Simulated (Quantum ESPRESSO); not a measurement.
# Band extrema and thermoelectric coefficients of AgCl (Chlorargyrite), part 3 of 4

Aim: where do the bands of AgCl (Chlorargyrite) have their extrema, how heavy are electrons and holes, and what Seebeck coefficient follows?

Quantum ESPRESSO 7.5; DFT LDA, scalar-relativistic, plane waves, PseudoDojo norm-conserving pseudopotentials.

So far, gap on the ground-state mesh (eV): step 2 (a first look on a coarse mesh) 0.612; step 3 (ground state) 0.613.

The database entry behind the starting cell differs from later determinations by our own check (an axis about 1.4 % short against later determinations), so it need not match the best structure at ambient conditions.

## 4. Bands over the whole zone

Transport needs the bands over the whole zone. They are solved at fixed density on 20×20×20 points, with empty bands.

File nscf.in:

```
&CONTROL
  verbosity = 'high'
  calculation = 'nscf'
  prefix      = 'x'
  outdir      = './tmp'
  pseudo_dir  = './pseudo'
/
&SYSTEM
  nbnd = 21
  ibrav       = 0
  nat         = 2
  ntyp        = 2
  ecutwfc     = 86.0
  occupations = 'fixed'
/
&ELECTRONS
  diago_full_acc = .true.
  diago_thr_init = 1.0d-9
  conv_thr         = 1.0d-12
  mixing_beta      = 0.7
  electron_maxstep = 100
/
ATOMIC_SPECIES
 Ag    107.8682  Ag.upf
 Cl     35.4500  Cl.upf
CELL_PARAMETERS angstrom
     0.000000000    2.735000000    2.735000000
     2.735000000    0.000000000    2.735000000
     2.735000000    2.735000000    0.000000000
ATOMIC_POSITIONS crystal
 Ag     0.000000000   0.000000000   0.000000000
 Cl     0.500000000   0.500000000   0.500000000
K_POINTS automatic
 20 20 20 0 0 0
```

Launch:

```console
> OMP_NUM_THREADS=1 mpirun -n 8 pw.x -nk 8 -in nscf.in > nscf.out
```

The program printed:

```text
[banner, memory and clock lines left out]
Program PWSCF v.7.5

     Atomic positions and unit cell read from directory:
     ./tmp/x.save/

     Message from routine setup:
     using ibrav=0 with symmetry is DISCOURAGED, use correct ibrav instead

     G-vector sticks info

     bravais-lattice index     =            0
     lattice parameter (alat)  =       7.3092  a.u.
     unit-cell volume          =     276.1205 (a.u.)^3
     number of atoms/cell      =            2
     number of atomic types    =            2
     number of electrons       =        26.00
     number of Kohn-Sham states=           21
     kinetic-energy cutoff     =      86.0000  Ry
     charge density cutoff     =     344.0000  Ry
     Exchange-correlation= SLA  PW   NOGX NOGC
                           (   1   4   0   0   0   0   0)

     celldm(1)=   7.309223  celldm(2)=   0.000000  celldm(3)=   0.000000
     celldm(4)=   0.000000  celldm(5)=   0.000000  celldm(6)=   0.000000

     crystal axes: (cart. coord. in units of alat)
               a(1) = (   0.000000   0.707107   0.707107 )
               a(2) = (   0.707107   0.000000   0.707107 )
               a(3) = (   0.707107   0.707107   0.000000 )

     reciprocal axes: (cart. coord. in units 2 pi/alat)
               b(1) = ( -0.707107  0.707107  0.707107 )
               b(2) = (  0.707107 -0.707107  0.707107 )
               b(3) = (  0.707107  0.707107 -0.707107 )

     PseudoPot. # 1 for Ag read from file:
     ./pseudo/Ag.upf
     Pseudo is Norm-conserving + core correction, Zval = 19.0
     Using radial grid of 1484 points,  6 beta functions with:
                l(1) =   0
                l(2) =   0
                l(3) =   1
                l(4) =   1
                l(5) =   2
                l(6) =   2

     PseudoPot. # 2 for Cl read from file:
     ./pseudo/Cl.upf
     Pseudo is Norm-conserving + core correction, Zval =  7.0
     Using radial grid of 1016 points,  6 beta functions with:
                l(1) =   0
                l(2) =   0
                l(3) =   1
                l(4) =   1
                l(5) =   2
                l(6) =   2

     atomic species   valence    mass     pseudopotential
     Ag               19.00   107.86820     Ag( 1.00)
     Cl                7.00    35.45000     Cl( 1.00)

     48 Sym. Ops., with inversion, found

   Cartesian axes

     site n.     atom                  positions (alat units)
         1        Ag     tau(   1) = (   0.0000000   0.0000000   0.0000000  )
         2        Cl     tau(   2) = (   0.7071068   0.7071068   0.7071068  )

   Crystallographic axes

     site n.     atom                  positions (cryst. coord.)
         1        Ag     tau(   1) = (  0.0000000  0.0000000  0.0000000  )
         2        Cl     tau(   2) = (  0.5000000  0.5000000  0.5000000  )

     number of k points=   256
                       cart. coord. in units 2pi/alat
        k(    1) = (   0.0000000   0.0000000   0.0000000), wk =   0.0002500
        k(    2) = (   0.0353553   0.0353553  -0.0353553), wk =   0.0020000
        k(    3) = (   0.0707107   0.0707107  -0.0707107), wk =   0.0020000
        k(    4) = (   0.1060660   0.1060660  -0.1060660), wk =   0.0020000
        k(    5) = (   0.1414214   0.1414214  -0.1414214), wk =   0.0020000
        k(    6) = (   0.1767767   0.1767767  -0.1767767), wk =   0.0020000
        [...]

                       cryst. coord.
        k(    1) = (   0.0000000   0.0000000   0.0000000), wk =   0.0002500
        k(    2) = (  -0.0000000  -0.0000000   0.0500000), wk =   0.0020000
        k(    3) = (  -0.0000000  -0.0000000   0.1000000), wk =   0.0020000
        k(    4) = (   0.0000000   0.0000000   0.1500000), wk =   0.0020000
        k(    5) = (  -0.0000000  -0.0000000   0.2000000), wk =   0.0020000
        k(    6) = (   0.0000000   0.0000000   0.2500000), wk =   0.0020000
        [...]

     Dense  grid:    29795 G-vectors     FFT dimensions: (  45,  45,  45)

     Dynamical RAM for                 wfc:       1.19 MB

     Dynamical RAM for     wfc (w. buffer):       1.19 MB

     Dynamical RAM for           str. fact:       0.91 MB

     Dynamical RAM for           local pot:       0.00 MB

     Dynamical RAM for          nlocal pot:       2.04 MB

     Dynamical RAM for                qrad:       2.98 MB

     Dynamical RAM for          rho,v,vnew:       3.45 MB

     Dynamical RAM for           G-vectors:       1.93 MB

     Dynamical RAM for          h,s,v(r/c):       0.08 MB

     Dynamical RAM for          <psi|beta>:       0.01 MB

     Dynamical RAM for                 psi:       2.38 MB

     Dynamical RAM for                hpsi:       2.38 MB

     Dynamical RAM for      wfcinit/wfcrot:       2.39 MB

     The potential is recalculated from file :
     ./tmp/x.save/charge-density

     Starting wfcs are   14 randomized atomic wfcs +    7 random wfcs

     Band Structure Calculation
     Davidson diagonalization with overlap

     Computing kpt #:     1  of    32 on this pool

     Computing kpt #:     2  of    32 on this pool

     Computing kpt #:     3  of    32 on this pool

     Computing kpt #:     4  of    32 on this pool

     Computing kpt #:     5  of    32 on this pool

     Computing kpt #:     6  of    32 on this pool

     Computing kpt #:     7  of    32 on this pool

     Computing kpt #:     8  of    32 on this pool

     Computing kpt #:     9  of    32 on this pool

     Computing kpt #:    10  of    32 on this pool

     Computing kpt #:    11  of    32 on this pool

     Computing kpt #:    12  of    32 on this pool

     Computing kpt #:    13  of    32 on this pool

     Computing kpt #:    14  of    32 on this pool

     Computing kpt #:    15  of    32 on this pool

     Computing kpt #:    16  of    32 on this pool

[...]
Computing kpt #:    25  of    32 on this pool

     Computing kpt #:    26  of    32 on this pool

     Computing kpt #:    27  of    32 on this pool

     Computing kpt #:    28  of    32 on this pool

     Computing kpt #:    29  of    32 on this pool

     Computing kpt #:    30  of    32 on this pool

     Computing kpt #:    31  of    32 on this pool

     Computing kpt #:    32  of    32 on this pool

     ethr =  1.00E-09,  avg # of iterations = 28.1

     End of band structure calculation

          k = 0.0000 0.0000 0.0000 (  3719 PWs)   bands (ev):

   -81.2086 -44.8041 -44.8041 -44.8041  -6.8018   5.8605   5.8605   5.8605
     5.9017   5.9017   6.0810   6.0810   6.0810   9.1685  19.1034  19.1034
    19.1034  20.5897  21.8111  21.8111  21.8111

          k = 0.0354 0.0354-0.0354 (  3707 PWs)   bands (ev):

   -81.2086 -44.8042 -44.8041 -44.8041  -6.7902   5.6497   5.6497   5.7018
     5.8744   5.8744   6.1195   6.3420   6.3420   9.3153  18.7588  19.0766
    19.0766  20.8470  21.1065  21.1065  21.8806

          k = 0.0707 0.0707-0.0707 (  3737 PWs)   bands (ev):

   -81.2086 -44.8044 -44.8041 -44.8041  -6.7562   5.3485   5.3485   5.3498
     5.9022   5.9022   6.1681   6.6825   6.6825   9.6966  18.0963  18.9384
    18.9384  20.5123  20.5123  21.0883  22.2821

          k = 0.1061 0.1061-0.1061 (  3731 PWs)   bands (ev):

   -81.2085 -44.8048 -44.8042 -44.8042  -6.7023   4.9133   5.0677   5.0677
     5.9462   5.9462   6.2188   7.0260   7.0260  10.2064  17.3846  18.5702
    18.5702  20.2571  20.2571  21.0801  23.0570

     [... levels at further points cut ...]
          k =-0.7071 0.3536 0.0000 (  3704 PWs)   bands (ev):

   -81.2084 -44.8065 -44.8065 -44.8056  -6.2248   4.0199   4.2191   4.2191
     6.3773   6.3773   6.4172   6.4226   7.2048  12.5799  16.2131  16.2131
    16.2922  21.8960  21.8960  23.1349  24.6725

     highest occupied, lowest unoccupied level (ev):     8.5558    9.1685

     XML data file, pseudopotentials, collected wavefunctions
```

It took 21 s on 8 MPI ranks of Arm Neoverse V2, shared host; peak memory 0.08 GiB.

Numbers from this step:

- gap on the band mesh: 0.6126 eV

## 5. Curvature at the band edges

The curvature is taken from levels at small steps around each extremum, in 13 directions and at two step lengths.

bands.in, as its differences from nscf.in of step 4:

```diff
@@ -2,3 +2,3 @@
   verbosity = 'high'
-  calculation = 'nscf'
+  calculation = 'bands'
   prefix      = 'x'
@@ -32,3 +32,12 @@
  Cl     0.500000000   0.500000000   0.500000000
-K_POINTS automatic
- 20 20 20 0 0 0
+K_POINTS crystal
+ 106
+   0.000000000  0.000000000  0.000000000 1
+   0.000000000  0.003482310  0.003482310 1
+   0.003482310  0.000000000  0.003482310 1
+   0.003482310  0.003482310  0.000000000 1
+   0.002462365  0.002462365  0.004924730 1
+  -0.002462365  0.002462365  0.000000000 1
+   0.002462365  0.004924730  0.002462365 1
+  -0.002462365  0.000000000  0.002462365 1
+      [... 98 more points cut here ...]
```

Launch:

```console
> OMP_NUM_THREADS=1 mpirun -n 8 pw.x -nk 8 -in bands.in > bands.out
```

The program printed:

```text
[banner, memory and clock lines left out]
Program PWSCF v.7.5

     Atomic positions and unit cell read from directory:
     ./tmp/x.save/

     Message from routine setup:
     using ibrav=0 with symmetry is DISCOURAGED, use correct ibrav instead

     G-vector sticks info

     bravais-lattice index     =            0
     lattice parameter (alat)  =       7.3092  a.u.
     unit-cell volume          =     276.1205 (a.u.)^3
     number of atoms/cell      =            2
     number of atomic types    =            2
     number of electrons       =        26.00
     number of Kohn-Sham states=           21
     kinetic-energy cutoff     =      86.0000  Ry
     charge density cutoff     =     344.0000  Ry
     Exchange-correlation= SLA  PW   NOGX NOGC
                           (   1   4   0   0   0   0   0)

     celldm(1)=   7.309223  celldm(2)=   0.000000  celldm(3)=   0.000000
     celldm(4)=   0.000000  celldm(5)=   0.000000  celldm(6)=   0.000000

     crystal axes: (cart. coord. in units of alat)
               a(1) = (   0.000000   0.707107   0.707107 )
               a(2) = (   0.707107   0.000000   0.707107 )
               a(3) = (   0.707107   0.707107   0.000000 )

     reciprocal axes: (cart. coord. in units 2 pi/alat)
               b(1) = ( -0.707107  0.707107  0.707107 )
               b(2) = (  0.707107 -0.707107  0.707107 )
               b(3) = (  0.707107  0.707107 -0.707107 )

     PseudoPot. # 1 for Ag read from file:
     ./pseudo/Ag.upf
     Pseudo is Norm-conserving + core correction, Zval = 19.0
     Using radial grid of 1484 points,  6 beta functions with:
                l(1) =   0
                l(2) =   0
                l(3) =   1
                l(4) =   1
                l(5) =   2
                l(6) =   2

     PseudoPot. # 2 for Cl read from file:
     ./pseudo/Cl.upf
     Pseudo is Norm-conserving + core correction, Zval =  7.0
     Using radial grid of 1016 points,  6 beta functions with:
                l(1) =   0
                l(2) =   0
                l(3) =   1
                l(4) =   1
                l(5) =   2
                l(6) =   2

     atomic species   valence    mass     pseudopotential
     Ag               19.00   107.86820     Ag( 1.00)
     Cl                7.00    35.45000     Cl( 1.00)

     48 Sym. Ops., with inversion, found

   Cartesian axes

     site n.     atom                  positions (alat units)
         1        Ag     tau(   1) = (   0.0000000   0.0000000   0.0000000  )
         2        Cl     tau(   2) = (   0.7071068   0.7071068   0.7071068  )

   Crystallographic axes

     site n.     atom                  positions (cryst. coord.)
         1        Ag     tau(   1) = (  0.0000000  0.0000000  0.0000000  )
         2        Cl     tau(   2) = (  0.5000000  0.5000000  0.5000000  )

     number of k points=   106
                       cart. coord. in units 2pi/alat
        k(    1) = (   0.0000000   0.0000000   0.0000000), wk =   0.0188679
        k(    2) = (   0.0049247  -0.0000000   0.0000000), wk =   0.0188679
        k(    3) = (  -0.0000000   0.0049247   0.0000000), wk =   0.0188679
        k(    4) = (   0.0000000  -0.0000000   0.0049247), wk =   0.0188679
        k(    5) = (   0.0034823   0.0034823  -0.0000000), wk =   0.0188679
        k(    6) = (   0.0034823  -0.0034823  -0.0000000), wk =   0.0188679
        [...]

                       cryst. coord.
        k(    1) = (   0.0000000   0.0000000   0.0000000), wk =   0.0188679
        k(    2) = (  -0.0000000   0.0034823   0.0034823), wk =   0.0188679
        k(    3) = (   0.0034823  -0.0000000   0.0034823), wk =   0.0188679
        k(    4) = (   0.0034823   0.0034823  -0.0000000), wk =   0.0188679
        k(    5) = (   0.0024624   0.0024624   0.0049247), wk =   0.0188679
        k(    6) = (  -0.0024624   0.0024624  -0.0000000), wk =   0.0188679
        [...]

     Dense  grid:    29795 G-vectors     FFT dimensions: (  45,  45,  45)

     Dynamical RAM for                 wfc:       1.19 MB

     Dynamical RAM for     wfc (w. buffer):       1.19 MB

     Dynamical RAM for           str. fact:       0.91 MB

     Dynamical RAM for           local pot:       0.00 MB

     Dynamical RAM for          nlocal pot:       2.04 MB

     Dynamical RAM for                qrad:       2.98 MB

     Dynamical RAM for          rho,v,vnew:       3.45 MB

     Dynamical RAM for           G-vectors:       1.93 MB

     Dynamical RAM for          h,s,v(r/c):       0.08 MB

     Dynamical RAM for          <psi|beta>:       0.01 MB

     Dynamical RAM for                 psi:       2.38 MB

     Dynamical RAM for                hpsi:       2.38 MB

     Dynamical RAM for      wfcinit/wfcrot:       2.39 MB

     The potential is recalculated from file :
     ./tmp/x.save/charge-density

     Starting wfcs are   14 randomized atomic wfcs +    7 random wfcs

     Band Structure Calculation
     Davidson diagonalization with overlap

     Computing kpt #:     1  of    14 on this pool

     Computing kpt #:     2  of    14 on this pool

     Computing kpt #:     3  of    14 on this pool

     Computing kpt #:     4  of    14 on this pool

     Computing kpt #:     5  of    14 on this pool

     Computing kpt #:     6  of    14 on this pool

     Computing kpt #:     7  of    14 on this pool

     Computing kpt #:     8  of    14 on this pool

     Computing kpt #:     9  of    14 on this pool

     Computing kpt #:    10  of    14 on this pool

     Computing kpt #:    11  of    14 on this pool

     Computing kpt #:    12  of    14 on this pool

     Computing kpt #:    13  of    14 on this pool

     Computing kpt #:    14  of    14 on this pool

     ethr =  1.00E-09,  avg # of iterations = 25.5

     End of band structure calculation

          k = 0.0000 0.0000 0.0000 (  3719 PWs)   bands (ev):

   -81.2086 -44.8041 -44.8041 -44.8041  -6.8018   5.8605   5.8605   5.8605
     5.9017   5.9017   6.0810   6.0810   6.0810   9.1685  19.1034  19.1034
    19.1034  20.5897  21.8111  21.8111  21.8111

          k = 0.0049-0.0000 0.0000 (  3719 PWs)   bands (ev):

   -81.2086 -44.8041 -44.8041 -44.8041  -6.8018   5.8597   5.8597   5.8605
     5.8947   5.9017   6.0819   6.0819   6.0875   9.1695  19.1016  19.1028
    19.1028  20.5920  21.7705  21.8122  21.8122

          k =-0.0000 0.0049 0.0000 (  3719 PWs)   bands (ev):

   -81.2086 -44.8041 -44.8041 -44.8041  -6.8018   5.8597   5.8597   5.8605
     5.8947   5.9017   6.0819   6.0819   6.0875   9.1695  19.1016  19.1028
    19.1028  20.5920  21.7705  21.8122  21.8122

          k = 0.0000-0.0000 0.0049 (  3719 PWs)   bands (ev):

   -81.2086 -44.8041 -44.8041 -44.8041  -6.8018   5.8597   5.8597   5.8605
     5.8947   5.9017   6.0819   6.0819   6.0875   9.1695  19.1016  19.1028
    19.1028  20.5920  21.7705  21.8122  21.8122

     [... levels at further points cut ...]
          k =-0.3251-0.3820 0.3251 (  3728 PWs)   bands (ev):

   -81.2084 -44.8078 -44.8047 -44.8047  -6.2782   2.8847   4.0731   4.0826
     6.2744   6.2832   6.6183   8.5073   8.5200  12.4699  14.9149  15.9063
    15.9808  21.6556  21.8378  22.2058  23.4630

     XML data file, pseudopotentials, collected wavefunctions
```

Run time: 10 s. Hardware: 8 MPI ranks; peak memory 0.08 GiB; 81 s of CPU time.

Numbers from this step:

```
gap                             : 0.6126 eV
least direct gap at the extrema : 3.087 eV
```

Principal masses from central differences at 0.008 and 0.03 1/Å; none where several bands meet, where no mass tensor could be fitted or where the gap at the point is too small for a parabola; 0.04 and 0.08 1/Å away from Γ, extrapolated to zero step, since the plane-wave count jumps with k. Band extrema:

| band | point | k1 | k2 | k3 | valleys in the zone | degeneracy | E - E_VBM (eV) | direct gap there (eV) | m1 (m_e) | m2 (m_e) | m3 (m_e) | DOS mass of one valley (m_e) | conductivity mass (m_e) | non-parabolicity (1/eV) |
| --- | --- | --- | --- | --- | --- | --- | --- | --- | --- | --- | --- | --- | --- | --- |
| conduction | Γ | 0 | 0 | 0 | 1 | 1 | 0.6126 | 3.087 | 0.246 | 0.246 | 0.246 | 0.246 | 0.246 | - |
| valence | L | 0 | 0 | 0.5 | 4 | 2 | 0 | 3.841 | - | - | - | - | - | - |

Cartesian directions of the cell. Directional masses, by row:

| band | point | branch from the edge | offset from the edge (eV) | m along 100 (m_e) | m along 010 (m_e) | m along 001 (m_e) | m along 110 (m_e) | m along 101 (m_e) | m along 011 (m_e) | m along 111 (m_e) |
| --- | --- | --- | --- | --- | --- | --- | --- | --- | --- | --- |
| conduction | Γ | 1 | 0 | 0.246 | 0.246 | 0.246 | 0.246 | 0.246 | 0.246 | 0.246 |
| valence | L | 1 | 0 | 5.78 | 5.78 | 5.78 | 1.19 | 1.08 | 1.08 | 0.675 |
| valence | L | 2 | 0 | 0.332 | 0.332 | 0.332 | 0.541 | 0.363 | 0.363 | 0.492 |

The band alignment (eV, zero at the valence-band maximum):

|  | energy (eV) |
| --- | --- |
| conduction Γ | 0.61 |
| valence L | 0.00 |
| valence L | 0.00 |

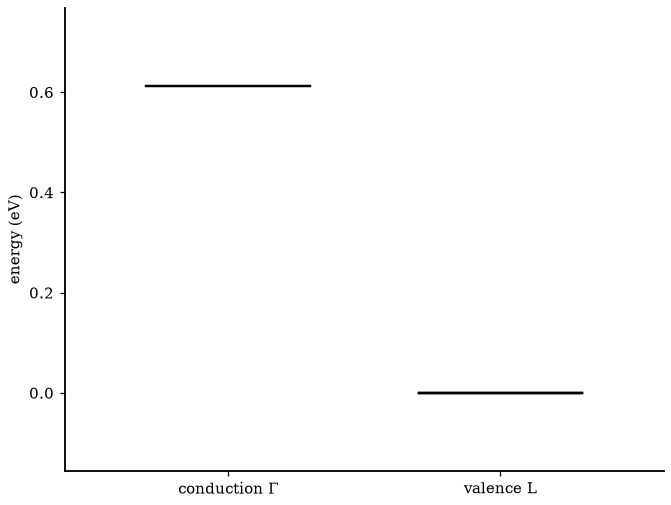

Band alignment.

The refined gap is 0.613 eV, within a few meV of the value on the ground-state mesh.

[end of part 3 of 4]

[Launcher and loader lines and one remark on files are left out of these logs.]

[Logs are printed without paths, hosts, clocks, repeated set-up lines and the standing remarks that a program may print on its own settings, such as how far it seeks lower states.]

[Hosts, paths, dates, database ids (printed as entryN), source tags and the programs' standing remarks are cut or masked in the printed files.]
